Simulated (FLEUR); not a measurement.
# Energy of Ti along an even scaling of the cell

System: Ti (Im-3m, 1 atom in the cell).
Method: Kohn-Sham DFT of a periodic cell, LDA, all-electron, no spin polarisation (FLEUR MaX-R8.1 (later development tree)).

The 5 runs differ only in the geometry, by an even scaling of the cell at fixed fractional positions. The structure derives from an entry of the Crystallography Open Database.

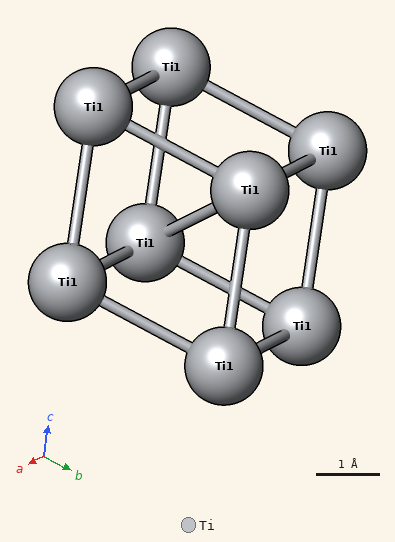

Figure 1. The structure of run 3 (ball-and-stick view of the cell of the calculation, seen slightly off an axis; atoms are numbered from 1 in the order of the input). An atom can appear more than once, as a periodic image.

**Input of run 3**
```
<?xml version="1.0" encoding="UTF-8" standalone="no"?>
<fleurInput fleurInputVersion="0.39">
   <comment>
      Ti                                                                                                  
   </comment>
   <calculationSetup>
      <cutoffs Kmax="4.1" Gmax="12.7" GmaxXC="12.7" numbands="0"/>
      <scfLoop itmax="60" minDistance="0.00001" maxIterBroyd="15" imix="Anderson" alpha="0.05" precondParam="0.0" spinf="2.0" sdNocoIR="T"/>
      <coreElectrons ctail="T" frcor="F" kcrel="0" coretail_lmax="0"/>
      <xcFunctional name="vwn" relativisticCorrections="F"/>
      <magnetism jspins="1"/>
      <soc l_soc="F" theta="0.0" phi="0.0" spav="F"/>
      <expertModes spex="0" secvar="F"/>
      <geometryOptimization l_f="F" forcealpha="1.0" forcemix="BFGS" epsdisp="0.00001" epsforce="0.00001"/>
      <ldaU l_linMix="F" mixParam="0.05" spinf="1.0"/>
   </calculationSetup>
   <cell>
      <bzIntegration valenceElectrons="12.0" mode="hist" fermiSmearingEnergy="0.00183747">
         <kPointListSelection listName="default-1"/>
         <!-- k-points included here -->
         <xi:include xmlns:xi="http://www.w3.org/2001/XInclude" href="kpts.xml"> </xi:include>
      </bzIntegration>
      <!-- symmetry operations included here -->
      <xi:include xmlns:xi="http://www.w3.org/2001/XInclude" href="sym.xml"> </xi:include>
      <bulkLattice scale="1.0000000000">
         <bravaisMatrix>
            <row-1>   -3.1010405704685997     3.1010405704685997     3.1010405704685997</row-1>
            <row-2>    3.1010405704685997    -3.1010405704685997     3.1010405704685997</row-2>
            <row-3>    3.1010405704685997     3.1010405704685997    -3.1010405704685997</row-3>
         </bravaisMatrix>
      </bulkLattice>
   </cell>
   <atomSpecies>
      <species name="Titanium (Ti)" element="Ti" atomicNumber="22">
         <mtSphere radius="2.44" gridPoints="823" logIncrement="0.015"/>
         <atomicCutoffs lmax="10" lnonsphr="10"/>
         <electronConfig flipSpins="F">
            <coreConfig>(1s1/2) (2s1/2) (2p1/2) (2p3/2)</coreConfig>
            <valenceConfig>(3s1/2) (3p1/2) (3p3/2) (4s1/2) (3d3/2) (3d5/2)</valenceConfig>
            <stateOccupation state="(3d3/2)" spinUp="0.400000" spinDown="0.400000"/>
            <stateOccupation state="(3d5/2)" spinUp="0.600000" spinDown="0.600000"/>
         </electronConfig>
         <energyParameters s="4" p="4" d="3" f="4"/>
         <lo type="SCLO" l="0" n="3" eDeriv="0"/>
         <lo type="SCLO" l="1" n="3" eDeriv="0"/>
         <lo type="SCLO" l="1" n="3" eDeriv="1"/>
         <lo type="SCLO" l="2" n="3" eDeriv="2"/>
         <lo type="SCLO" l="3" n="4" eDeriv="2"/>
      </species>
   </atomSpecies>
   <atomGroups>
      <atomGroup species="Titanium (Ti)">
         <relPos label="                   1">.0000000000 .0000000000 .0000000000</relPos>
         <force calculate="T" relaxXYZ="TTT"/>
      </atomGroup>
   </atomGroups>
   <output dos="F" band="F" slice="F">
      <checks vchk="F" cdinf="F"/>
      <bandDOS minEnergy="-.5*Htr" maxEnergy="0.5*Htr" sigma="0.015" storeEVData="T"/>
      <vacuumDOS vacdos="F" integ="F" star="F" nstars="0" locx1="0.0" locy1="0.0" locx2="0.0" locy2="0.0" nstm="0" tworkf="0.0"/>
      <unfoldingBand unfoldBand="F" supercellX="1" supercellY="1" supercellZ="1"/>
      <plotting iplot="0" polar="F">
         <plot TwoD="T" vec1="  1.0  0.0  0.0" vec2="  0.0  1.0  0.0" vec3="  0.0  0.0  1.0" zero="  0.0  0.0  0.0" file="plot"/>
      </plotting>
      <chargeDensitySlicing numkpt="0" minEigenval="0.0" maxEigenval="0.0" nnne="0" pallst="F"/>
      <specialOutput eonly="F"/>
      <moessbauerParams electricFieldGradient="T" isomerShift="T" coreHyperfine="T" valenceHyperfine="T"/>
      <magneticCircularDichroism mcd="F" energyLo="-10.0" energyUp="0.0"/>
   </output>
  <!-- We include the file relax.xml here to enable relaxations (see documentation) -->
  <xi:include xmlns:xi="http://www.w3.org/2001/XInclude" href="relax.xml"> <xi:fallback/> </xi:include>
</fleurInput>
```

Command:
```bash
inpgen -f crystal.txt -profile fastHighL; fleur_MPI
```

Run 4 has the same physical settings and fractional positions; its lattice vectors (Å) are:
```
  -1.662595    1.662595    1.662595
   1.662595   -1.662595    1.662595
   1.662595    1.662595   -1.662595
```

**Results, with one run withheld**

| run | volume per atom (Å³) | free energy per atom, from the lowest run given (meV) |
| --- | --- | --- |
| 1 | 16.616 | 0.00 |
| 2 | 16.969 | 14.19 |
| 3 | 17.676 | 55.23 |
| 4 | 18.383 | ? |
| 5 | 18.737 | 142.70 |

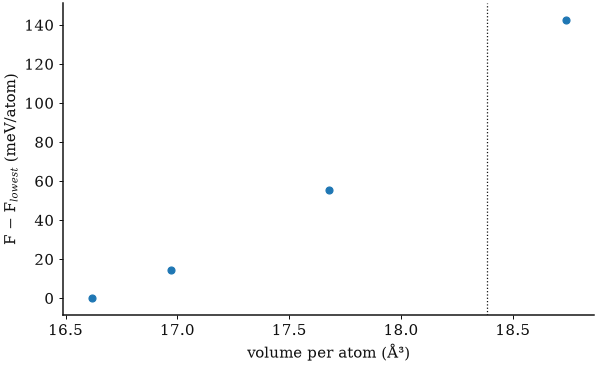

Figure 2. Free energy per atom of the runs given; the dotted line marks run 4.

Estimate the energy of run 4 from the others.

A quadratic polynomial in V^(−2/3) (the Birch–Murnaghan form), fitted to the 4 runs given, misses them by at most 0.04 meV per atom. With x = V^(−2/3) − 0.14853 Å⁻², it reads F = 41.631 − 11094 x + 5.6368e+05 x² (meV per atom). At run 4 it gives 110.57 meV per atom, and the run itself gives 110.55. The fit has no minimum inside this range.

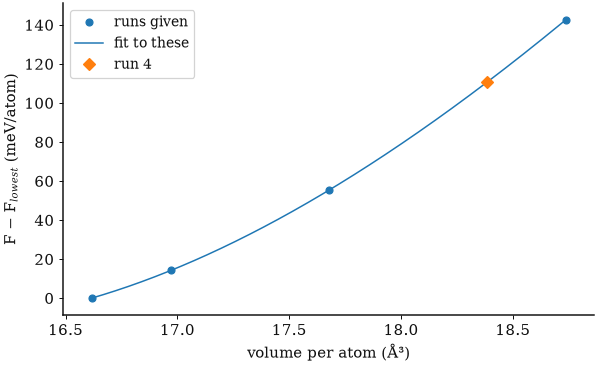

Figure 3. The fit and the withheld run.

**Output (run 4)**
```
Welcome to FLEUR        (www.flapw.de)
      MaX-Release 8.1          (www.max-centre.eu)

 ========== k-point set info ==========
 Selected k-point list: default-1
 k-point list type: mesh
 11 x 11 x 11
 Number of k points: 56

 ------------Calculation Setup---------------------------
 Number of MPI-tasks      :            1
 Number of PE/node        :            1
 Number of OMP-threads    :            1
 Most efficient MPI parallelization for:
           1           2           4           7           8          14          28          56
 Additional eigenvalue parallelization possible
 Number of basis functions:          185
 Approximate size of matrices (H+S) per k-point:         0.001 GB
 --------------------------------------------------------

 Iteration:     1   Distance:       6.41090991 me/bohr^3

 Iteration:     2   Distance:       5.56616918 me/bohr^3

 Iteration:     3   Distance:       1.60584482 me/bohr^3

 Iteration:     4   Distance:       1.32195079 me/bohr^3

 Iteration:     5   Distance:       0.30875935 me/bohr^3

 Iteration:     6   Distance:       0.08777593 me/bohr^3

 Iteration:     7   Distance:       0.01809199 me/bohr^3

 Iteration:     8   Distance:       0.00241860 me/bohr^3

 Iteration:     9   Distance:       0.00053403 me/bohr^3

 Iteration:    10   Distance:       0.00005537 me/bohr^3

 Iteration:    11   Distance:       0.00007526 me/bohr^3

 Iteration:    12   Distance:       0.00000099 me/bohr^3

 ********************************************************************
 Run finished successfully
 Stop message:
   all done
 ********************************************************************
```

Time and hardware: 5 timed runs behind this (LDA equation of state) took 20 to 26 s of wall time each (median 24 s), on one thread of Intel Xeon at 2.5 GHz (Skylake/Cascade Lake). The hosts were shared with other jobs.
